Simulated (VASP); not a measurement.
## MnAs with PBE + D3(BJ) + U: from relaxation to properties

How well does PBE + D3(BJ) + U reproduce what experiment finds for MnAs? The cell is relaxed first, and properties follow on it. The steps: relaxing cell and atoms (PBE + D3(BJ) + U), second relaxation, density, ELF and potential (PBE + D3(BJ) + U), band structure (PBE + D3(BJ) + U), density of states (PBE + D3(BJ) + U), optical spectrum (PBE + D3(BJ) + U) and electric field gradients (PBE + D3(BJ) + U). The start is a cell from a database of measured crystal structures.

Main program and level: VASP 6.6.1; PBE with D3(BJ), DFT+U (Mn d 3 eV), spin-polarised from a ferromagnetic start; plane waves and PAW (Mn_pv, As).

The experiments to compare with:

“Local Symmetry Deviation from the Average Structure of MnAs Revealed by Pair Distribution Function” (2024, pmc:11337163) reports for MnAs, hexagonal NiAs-type (alpha), by synchrotron powder XRD, Rietveld (phase-pure powder from solid-state synthesis, 298 K): lattice constant a (a of hexagonal cell) 3.72132 ± 3e-05 Å [room-temperature average structure; PDF shows local orthorhombic distortion]; lattice constant c (c of hexagonal cell) 5.70548 ± 2e-05 Å [room-temperature average structure; PDF shows local orthorhombic distortion].

For MnAs, hexagonal NiAs-type (stoichiometric single crystal from earlier work, 0 K), “Tunable Second-Order Structural Transition in As-Deficient MnAs” (2024, arxiv:2408.07781) quotes earlier work: moment of Mn (saturation moment per Mn at 0 K, earlier single crystal) 3.4 ± 0.03 μB [literature value quoted from ref. [15]; 0 K value is necessarily extrapolated].

The database entry behind the starting cell differs from later determinations by our own check (0.1 to 0.3 % short, probably kX units), so it need not match the best structure at ambient conditions.

## (1) The structure

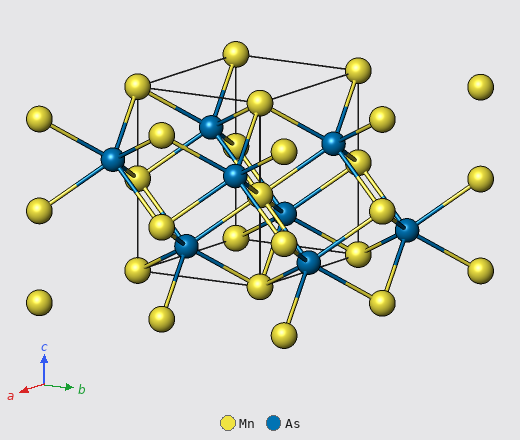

The starting structure, seen from a free direction (manganese yellow, arsenic blue). 2×2×1 cells are drawn. Bonds to atoms that aren't drawn are left out. Some periodic images of atoms are drawn too.

Coordinates:

```xyz
4
Lattice="3.7100 0.0000 0.0000 -1.8550 3.2130 0.0000 0.0000 0.0000 5.6910" Properties=species:S:1:pos:R:3 pbc="T T T"
Mn    0.0000    0.0000    0.0000
Mn    0.0000    0.0000    2.8455
As    0.0000    2.1420    1.4227
As    1.8550    1.0710    4.2683
```

## (2) Relaxing cell and atoms (PBE + D3(BJ) + U)

Properties are meant for the cell that this level of theory prefers, so cell and atoms are relaxed first (ISIF = 3) until forces and stress are small; EDIFFG sets the threshold. PBE, the usual starting point, adds the gradient of the density. A dispersion term adds the long-range attraction that semilocal functionals lack. D3 with Becke-Johnson damping keeps a finite attraction at short range. A Hubbard U penalises fractional filling of the localised shell, which semilocal functionals favour.

INCAR reads:

```
SYSTEM = MnAs
PREC = Accurate
ENCUT = 400
EDIFF = 1E-06
NELM = 100
ISMEAR = 0
SIGMA = 0.05
LREAL = .FALSE.
ALGO = Normal
GGA = PE
IVDW = 12
NBANDS = 26
ISPIN = 2
MAGMOM = 4 4 0 0
LDAU = .TRUE.
LDAUTYPE = 2
LDAUL = 2 -1
LDAUU = 3 0
LDAUJ = 0 0
LDAUPRINT = 1
LASPH = .TRUE.
LMAXMIX = 4
LORBIT = 11
LWAVE = .FALSE.
LCHARG = .FALSE.
KPAR = 4
IBRION = 2
NSW = 60
ISIF = 3
EDIFFG = -0.01
```

POSCAR reads:

```
MnAs
1.0
    3.7100000000      0.0000000000      0.0000000000
   -1.8550000000      3.2129542480      0.0000000000
    0.0000000000      0.0000000000      5.6910000000
Mn As
2 2
Direct
    0.0000000000      0.0000000000      0.0000000000
    0.0000000000      0.0000000000      0.5000000000
    0.3333333333      0.6666666667      0.2500000000
    0.6666666667      0.3333333333      0.7500000000
```

KPOINTS reads:

```
Automatic mesh
0
Gamma
6 6 4
0 0 0
```

The projector-augmented-wave data sets are Mn_pv and As (PBE family, release 64).

The run is started by

```bash
$ mpirun -np 4 vasp_std
```

What it wrote:

```text
[banner, memory and clock lines left out]
running    4 mpi-ranks, on    1 nodes
 distrk:  each k-point on    1 cores,    4 groups
 distr:  one band on    1 cores,    1 groups

 POSCAR found type information on POSCAR MnAs
 POSCAR found :  2 types and       4 ions
 LDA part: xc-table for (Slater+PW92), standard interpolation
 POSCAR, INCAR and KPOINTS ok, starting setup
 FFT: planning ... GRIDC
 FFT: planning ... GRID_SOFT
 FFT: planning ... GRID
 WAVECAR not read
 entering main loop
       N       E                     dE             d eps       ncg     rms          rms(c)
DAV:   1     0.299132865510E+03    0.29913E+03   -0.17820E+04  2448   0.125E+03
DAV:   2    -0.739962933811E+01   -0.30653E+03   -0.29358E+03  2238   0.368E+02
DAV:   3    -0.251599126856E+02   -0.17760E+02   -0.17262E+02  2532   0.944E+01
DAV:   4    -0.255670188266E+02   -0.40711E+00   -0.40523E+00  2446   0.131E+01
DAV:   5    -0.255717798155E+02   -0.47610E-02   -0.47592E-02  2430   0.170E+00    0.162E+01
DAV:   6    -0.253396119794E+02    0.23217E+00   -0.27541E+01  2344   0.559E+01    0.181E+01
DAV:   7    -0.245769579318E+02    0.76265E+00   -0.55870E+00  2300   0.281E+01    0.728E+00
DAV:   8    -0.246584151905E+02   -0.81457E-01   -0.42676E-01  2538   0.462E+00    0.421E+00
DAV:   9    -0.246264839655E+02    0.31931E-01   -0.77640E-02  2484   0.263E+00    0.148E+00
DAV:  10    -0.246488380090E+02   -0.22354E-01   -0.22525E-02  2470   0.160E+00    0.529E-01
DAV:  11    -0.246514421192E+02   -0.26041E-02   -0.45872E-03  2522   0.510E-01    0.139E-01
DAV:  12    -0.246516557968E+02   -0.21368E-03   -0.64732E-04  2280   0.212E-01    0.650E-02
DAV:  13    -0.246516883253E+02   -0.32528E-04   -0.78322E-05  2592   0.631E-02    0.341E-02
DAV:  14    -0.246516905585E+02   -0.22332E-05   -0.10521E-05  2350   0.288E-02    0.250E-02
DAV:  15    -0.246516939141E+02   -0.33556E-05   -0.59786E-06  2174   0.237E-02    0.423E-03
DAV:  16    -0.246516931914E+02    0.72269E-06   -0.12515E-06  1358   0.754E-03
   1 F= -.26136003E+02 E0= -.26134572E+02  d E =-.261360E+02  mag=     7.5726
 curvature:   0.00 expect dE= 0.000E+00 dE for cont linesearch  0.000E+00
 trial: gam= 0.00000 g(F)=  0.626E-46 g(S)=  0.165E+00 ort = 0.000E+00 (trialstep = 0.100E+01)
 search vector abs. value=  0.165E+00
 bond charge predicted
       N       E                     dE             d eps       ncg     rms          rms(c)
DAV:   1    -0.285105581167E+02   -0.38589E+01   -0.50878E+01  2258   0.887E+01    0.199E+01
DAV:   2    -0.267455521023E+02    0.17650E+01   -0.34249E+01  2396   0.673E+01    0.224E+01
DAV:   3    -0.249986761608E+02    0.17469E+01   -0.42668E+00  2368   0.225E+01    0.469E+00
DAV:   4    -0.248893746402E+02    0.10930E+00   -0.85021E-01  2526   0.656E+00    0.193E+00
DAV:   5    -0.248408888216E+02    0.48486E-01   -0.35898E-01  2380   0.274E+00    0.128E+00
DAV:   6    -0.248510829025E+02   -0.10194E-01   -0.26312E-02  2290   0.130E+00    0.649E-01
DAV:   7    -0.248520188110E+02   -0.93591E-03   -0.39426E-03  2534   0.459E-01    0.307E-01
DAV:   8    -0.248520882100E+02   -0.69399E-04   -0.14887E-03  2518   0.219E-01    0.115E-01
DAV:   9    -0.248521994073E+02   -0.11120E-03   -0.30645E-04  2488   0.136E-01    0.542E-02
DAV:  10    -0.248522191581E+02   -0.19751E-04   -0.68303E-05  2312   0.727E-02    0.277E-02
DAV:  11    -0.248522231085E+02   -0.39504E-05   -0.11924E-05  2446   0.206E-02    0.111E-02
DAV:  12    -0.248522247594E+02   -0.16509E-05   -0.15246E-06  1550   0.727E-03    0.285E-03
DAV:  13    -0.248522249430E+02   -0.18365E-06   -0.93674E-08  1112   0.242E-03
   2 F= -.26225694E+02 E0= -.26224957E+02  d E =-.896911E-01  mag=     7.9529
[...]
3 F= -.26225694E+02 E0= -.26224958E+02  d E =-.896911E-01  mag=     7.9533
[...]
4 F= -.26232193E+02 E0= -.26231537E+02  d E =-.649974E-02  mag=     7.9789
[...]
5 F= -.26234683E+02 E0= -.26234114E+02  d E =-.898932E-02  mag=     7.9986
[...]
6 F= -.26234894E+02 E0= -.26234318E+02  d E =-.919995E-02  mag=     7.9968
[...]
7 F= -.26235047E+02 E0= -.26234389E+02  d E =-.153750E-03  mag=     7.9890
 trial-energy change:   -0.000154  1 .order   -0.000190   -0.000769    0.000389
 step:   0.7657(harm=  0.8202)  dis= 0.00000  next Energy=   -26.235123 (dE=-0.230E-03)
 bond charge predicted
       N       E                     dE             d eps       ncg     rms          rms(c)
DAV:   1    -0.248650378691E+02   -0.60557E-02   -0.42017E-02  2306   0.247E+00    0.518E-01
DAV:   2    -0.248625806842E+02    0.24572E-02   -0.14671E-02  2334   0.158E+00    0.528E-01
DAV:   3    -0.248622926145E+02    0.28807E-03   -0.82289E-04  2310   0.364E-01    0.824E-02
DAV:   4    -0.248621991155E+02    0.93499E-04   -0.25089E-04  2592   0.131E-01    0.486E-02
DAV:   5    -0.248621767742E+02    0.22341E-04   -0.12566E-04  2284   0.772E-02    0.197E-02
DAV:   6    -0.248621768685E+02   -0.94326E-07   -0.48842E-06  2242   0.148E-02
   8 F= -.26235126E+02 E0= -.26234503E+02  d E =-.231987E-03  mag=     7.9923
 curvature:  -0.40 expect dE=-0.903E-05 dE for cont linesearch -0.903E-05
 trial: gam=-0.15311 g(F)=  0.829E-47 g(S)=  0.223E-04 ort = 0.118E-03 (trialstep = 0.114E+01)
 search vector abs. value=  0.807E-06
 reached required accuracy - stopping structural energy minimisation
```

The job ended after 69 s (4 MPI ranks of Intel Xeon Platinum 8259CL at 2.50GHz (Skylake/Cascade Lake), shared host; peak memory 0.86 GiB).

Lines that name or quote the potential files are left out of all logs, and their timing lines are given in words.

OUTCAR, selected parts (step 2):

```text
ion  position               nearest neighbor table
   1  0.000  0.000  0.000-   3 2.57   4 2.57   3 2.57   4 2.57   4 2.57   3 2.57   2 2.85   2 2.85

  LATTYP: Found a hexagonal cell.
 ALAT       =     3.7100000000
 C/A-ratio  =     1.5339622642

 Subroutine GETGRP returns: Found 24 space group operations
 (whereof 12 operations were pure point group operations)

The static configuration has the point symmetry D_3d.
 The point group associated with its full space group is D_6h.

 Found     21 irreducible k-points:

   k-points           NKPTS =     21   k-points in BZ     NKDIM =     21   number of bands    NBANDS=     26

   dimension x,y,z NGX =    24 NGY =   24 NGZ =   40
   dimension x,y,z NGXF=    48 NGYF=   48 NGZF=   80

   ENCUT  =  400.0 eV  29.40 Ry    5.42 a.u.   6.05  6.05  9.28*2*pi/ulx,y,z

   NELECT =      36.0000    total number of electrons

 k-points in reciprocal lattice and weights: Automatic mesh
   0.00000000  0.00000000  0.00000000       0.007
   0.16666667  0.00000000  0.00000000       0.042
   0.33333333 -0.00000000  0.00000000       0.042
   0.50000000  0.00000000  0.00000000       0.021
   0.16666667  0.16666667  0.00000000       0.042
   0.33333333  0.16666667  0.00000000       0.083
   0.33333333  0.33333333  0.00000000       0.014
   0.00000000  0.00000000  0.25000000       0.014
   0.16666667  0.00000000  0.25000000       0.083
[...]
0.33333333  0.16666667  0.50000000       0.083
   0.33333333  0.33333333  0.50000000       0.014

 Edisp (eV)   -1.37606

atom =   1  type =  1  l = 2

 onsite density matrix

spin component  1

  0.9043 -0.0000  0.0000  0.0213 -0.0000
 -0.0000  0.8860 -0.0000 -0.0000  0.0213
  0.0000 -0.0000  0.9204 -0.0000 -0.0000
  0.0213 -0.0000 -0.0000  0.8860  0.0000
 -0.0000  0.0213 -0.0000  0.0000  0.9043

spin component  2

  0.0762  0.0000 -0.0000 -0.0639 -0.0000
  0.0000  0.1190  0.0000  0.0000 -0.0639
 -0.0000  0.0000  0.0529  0.0000 -0.0000
 -0.0639  0.0000  0.0000  0.1190 -0.0000
 -0.0000 -0.0639 -0.0000 -0.0000  0.0762

 occupancies and eigenvectors

  o =  0.0302  v =  0.0000  0.0000  0.0000  0.0000  0.0000  0.0000 -0.5843 -0.0000  0.0000 -0.8115      0.0000  0.0000  0.0000  0.0000  0.0000  0.0000  0.0000  0.0000  0.0000  0.0000
  o =  0.0302  v =  0.0000  0.0000  0.0000  0.0000  0.0000 -0.8115 -0.0000 -0.0000 -0.5843 -0.0000      0.0000  0.0000  0.0000  0.0000  0.0000  0.0000  0.0000  0.0000  0.0000  0.0000
  o =  0.0529  v =  0.0000  0.0000  0.0000  0.0000  0.0000 -0.0000  0.0000 -1.0000  0.0000  0.0000      0.0000  0.0000  0.0000  0.0000  0.0000  0.0000  0.0000  0.0000  0.0000  0.0000
  o =  0.1650  v =  0.0000  0.0000  0.0000  0.0000  0.0000 -0.0000  0.8115  0.0000  0.0000 -0.5843      0.0000  0.0000  0.0000  0.0000  0.0000  0.0000  0.0000  0.0000  0.0000  0.0000
  o =  0.1650  v =  0.0000  0.0000  0.0000  0.0000  0.0000 -0.5843 -0.0000 -0.0000  0.8115  0.0000      0.0000  0.0000  0.0000  0.0000  0.0000  0.0000  0.0000  0.0000  0.0000  0.0000
  o =  0.8719  v =  0.0000  0.8347 -0.0000 -0.0000 -0.5507  0.0000  0.0000  0.0000  0.0000  0.0000      0.0000  0.0000  0.0000  0.0000  0.0000  0.0000  0.0000  0.0000  0.0000  0.0000
  o =  0.8719  v = -0.5507  0.0000 -0.0000  0.8347 -0.0000  0.0000  0.0000  0.0000  0.0000  0.0000      0.0000  0.0000  0.0000  0.0000  0.0000  0.0000  0.0000  0.0000  0.0000  0.0000
  o =  0.9184  v = -0.0000  0.5507  0.0000 -0.0000  0.8347  0.0000  0.0000  0.0000  0.0000  0.0000      0.0000  0.0000  0.0000  0.0000  0.0000  0.0000  0.0000  0.0000  0.0000  0.0000
  o =  0.9184  v =  0.8347  0.0000  0.0000  0.5507  0.0000  0.0000  0.0000  0.0000  0.0000  0.0000      0.0000  0.0000  0.0000  0.0000  0.0000  0.0000  0.0000  0.0000  0.0000  0.0000
  o =  0.9204  v = -0.0000 -0.0000  1.0000 -0.0000 -0.0000  0.0000  0.0000  0.0000  0.0000  0.0000      0.0000  0.0000  0.0000  0.0000  0.0000  0.0000  0.0000  0.0000  0.0000  0.0000

atom =   2  type =  1  l = 2

 onsite density matrix

spin component  1

  0.9043  0.0000  0.0000 -0.0213 -0.0000
  0.0000  0.8860  0.0000  0.0000 -0.0213
  0.0000  0.0000  0.9204 -0.0000 -0.0000
 -0.0213  0.0000 -0.0000  0.8860  0.0000
 -0.0000 -0.0213 -0.0000  0.0000  0.9043

spin component  2

  0.0762 -0.0000  0.0000  0.0639  0.0000
 -0.0000  0.1190 -0.0000 -0.0000  0.0639
  0.0000 -0.0000  0.0529  0.0000 -0.0000
  0.0639 -0.0000  0.0000  0.1190 -0.0000
  0.0000  0.0639 -0.0000 -0.0000  0.0762

 occupancies and eigenvectors

  o =  0.0302  v =  0.0000  0.0000  0.0000  0.0000  0.0000 -0.0000 -0.5843  0.0000  0.0000  0.8115      0.0000  0.0000  0.0000  0.0000  0.0000  0.0000  0.0000  0.0000  0.0000  0.0000
  o =  0.0302  v =  0.0000  0.0000  0.0000  0.0000  0.0000  0.8115 -0.0000  0.0000 -0.5843  0.0000      0.0000  0.0000  0.0000  0.0000  0.0000  0.0000  0.0000  0.0000  0.0000  0.0000
  o =  0.0529  v =  0.0000  0.0000  0.0000  0.0000  0.0000 -0.0000  0.0000  1.0000  0.0000 -0.0000      0.0000  0.0000  0.0000  0.0000  0.0000  0.0000  0.0000  0.0000  0.0000  0.0000
  o =  0.1650  v =  0.0000  0.0000  0.0000  0.0000  0.0000  0.0000  0.8115 -0.0000  0.0000  0.5843      0.0000  0.0000  0.0000  0.0000  0.0000  0.0000  0.0000  0.0000  0.0000  0.0000
  o =  0.1650  v =  0.0000  0.0000  0.0000  0.0000  0.0000 -0.5843  0.0000 -0.0000 -0.8115  0.0000      0.0000  0.0000  0.0000  0.0000  0.0000  0.0000  0.0000  0.0000  0.0000  0.0000
  o =  0.8719  v =  0.0000 -0.8347 -0.0000 -0.0000 -0.5507  0.0000  0.0000  0.0000  0.0000  0.0000      0.0000  0.0000  0.0000  0.0000  0.0000  0.0000  0.0000  0.0000  0.0000  0.0000
  o =  0.8719  v = -0.5507  0.0000  0.0000 -0.8347 -0.0000  0.0000  0.0000  0.0000  0.0000  0.0000      0.0000  0.0000  0.0000  0.0000  0.0000  0.0000  0.0000  0.0000  0.0000  0.0000
  o =  0.9184  v =  0.0000 -0.5507  0.0000 -0.0000  0.8347  0.0000  0.0000  0.0000  0.0000  0.0000      0.0000  0.0000  0.0000  0.0000  0.0000  0.0000  0.0000  0.0000  0.0000  0.0000
  o =  0.9184  v = -0.8347 -0.0000 -0.0000  0.5507  0.0000  0.0000  0.0000  0.0000  0.0000  0.0000      0.0000  0.0000  0.0000  0.0000  0.0000  0.0000  0.0000  0.0000  0.0000  0.0000
  o =  0.9204  v =  0.0000 -0.0000 -1.0000 -0.0000  0.0000  0.0000  0.0000  0.0000  0.0000  0.0000      0.0000  0.0000  0.0000  0.0000  0.0000  0.0000  0.0000  0.0000  0.0000  0.0000

 average (electrostatic) potential at core
       1 -69.0759       2 -69.0759       3 -48.2378       4 -48.2378

 E-fermi :   6.2663

 spin component 1
 k-point     1 :       0.0000    0.0000    0.0000
  band No.  band energies     occupation
    ...
     15       1.8347      1.00000
     16       1.8347      1.00000
     17       2.4090      1.00000
     18       2.4090      1.00000
     19       3.4951      1.00000
     20       6.8463      0.00000
     21       6.8463      0.00000
     22       7.3869      0.00000
     23       8.2972      0.00000
     24       8.2972      0.00000
    ...

 k-point     2 :       0.1667    0.0000    0.0000
  band No.  band energies     occupation
    ...
     17       2.3163      1.00000
     18       2.4009      1.00000
     19       3.4732      1.00000
     20       4.8948      1.00000
     21       6.1147      0.99999
     22       6.6838      0.00000
     23       7.5839      0.00000
     24       8.3809      0.00000
     25      11.0043      0.00000
     26      11.7945      0.00000

 k-point     3 :       0.3333   -0.0000    0.0000
  band No.  band energies     occupation
    ...
     18       2.3863      1.00000
     19       3.1288      1.00000
     20       3.3699      1.00000
     21       4.8306      1.00000
     22       4.9591      1.00000
     23       7.0469      0.00000
     24       8.4418      0.00000
     25      10.4708      0.00000
     26      11.1625      0.00000

 k-point     4 :       0.5000    0.0000    0.0000
  band No.  band energies     occupation
    ...
     19       2.5201      1.00000
     20       3.0213      1.00000
     21       3.9573      1.00000
     22       4.3935      1.00000
     23       6.0823      1.00000
     24       8.4583      0.00000
     25      10.3787      0.00000
     26      10.4510      0.00000

 k-point     5 :       0.1667    0.1667    0.0000
  band No.  band energies     occupation
    ...
     17       2.2309      1.00000
     18       2.3816      1.00000
     19       3.4603      1.00000
     20       3.5075      1.00000
     21       4.3056      1.00000
     22       6.8142      0.00000
     23       6.8797      0.00000
     24       7.4598      0.00000
     25      10.6524      0.00000
     26      12.3494      0.00000

 k-point     6 :       0.3333    0.1667    0.0000
  band No.  band energies     occupation
    ...
     18       2.4551      1.00000
     19       2.6370      1.00000
     20       3.2331      1.00000
     21       3.6393      1.00000
     22       5.1895      1.00000
     23       6.3005      0.16664
     24       6.7253      0.00000
     25       9.2858      0.00000
     26      11.9258      0.00000

 Edisp (eV)   -1.37295

  Total      -0.02714    -0.02714    -0.01942    -0.00000     0.00000     0.00000
  in kB      -0.59428    -0.59428    -0.42511    -0.00000     0.00000     0.00000
  external pressure =       -0.54 kB  Pullay stress =        0.00 kB

  energy-cutoff  :      400.00
  volume of cell :       73.18
      direct lattice vectors                 reciprocal lattice vectors
     3.761906213 -0.000000000 -0.000000000     0.265822682  0.153472797 -0.000000000
    -1.880953106  3.257906347  0.000000000     0.000000000  0.306945594 -0.000000000
     0.000000000  0.000000000  5.971021644     0.000000000 -0.000000000  0.167475528

 POSITION                                       TOTAL-FORCE (eV/Angst)
 -----------------------------------------------------------------------------------
      0.00000      0.00000      0.00000         0.000000     -0.000000      0.000000
      0.00000      0.00000      2.98551         0.000000      0.000000      0.000000
     -0.00000      2.17194      1.49276         0.000000      0.000000     -0.000000
      1.88095      1.08597      4.47827        -0.000000     -0.000000      0.000000
 -----------------------------------------------------------------------------------
    total drift:                               -0.000000      0.000000      0.000000

  FREE ENERGIE OF THE ION-ELECTRON SYSTEM (eV)
  ---------------------------------------------------
  free  energy   TOTEN  =       -26.2351255281 eV

  energy  without entropy=      -26.2338806063  energy(sigma->0) =      -26.23450307

 reached required accuracy - stopping structural energy minimisation

 total charge
# of ion       s       p       d       tot
------------------------------------------
    1        0.277   6.230   4.924  11.431
    2        0.277   6.230   4.924  11.431
    3        1.242   1.534   0.032   2.807
    4        1.242   1.534   0.032   2.807
--------------------------------------------------
tot          3.038  15.527   9.910  28.476

 magnetization (x)
# of ion       s       p       d       tot
------------------------------------------
    1        0.049   0.033   4.049   4.131
    2        0.049   0.033   4.049   4.131
    3        0.020  -0.226   0.009  -0.197
    4        0.020  -0.226   0.009  -0.197
--------------------------------------------------
tot          0.137  -0.386   8.117   7.868

[... 6 further parts left out ...]
```

The magnetic state follows from one typed start and may not be the lowest. The k-mesh is coarse for a metal. A U on the itinerant d states of such a compound is hard to justify; it moves the bands at the Fermi level and favours large moments. The run keeps the 24 symmetry operations of its start, so it cannot find a distortion of lower symmetry.

(Continued in part 2 of 7.)

[Lines on the potential files, build, host, timing and source positions are cut from VASP's logs without a mark.]

[Logs are printed without paths, hosts, clocks, repeated set-up lines and the standing remarks that a program may print on its own settings, such as how far it seeks lower states.]

[Hosts, paths, dates, database ids (printed as entryN), source tags and the programs' standing remarks are cut or masked in the printed files.]

[A measured line is paired with the nearest computed mode of its activity, which favours agreement.]

[In band tables of VASP the shares of atoms and orbitals are scaled to a sum of 1 inside the atoms' spheres.]
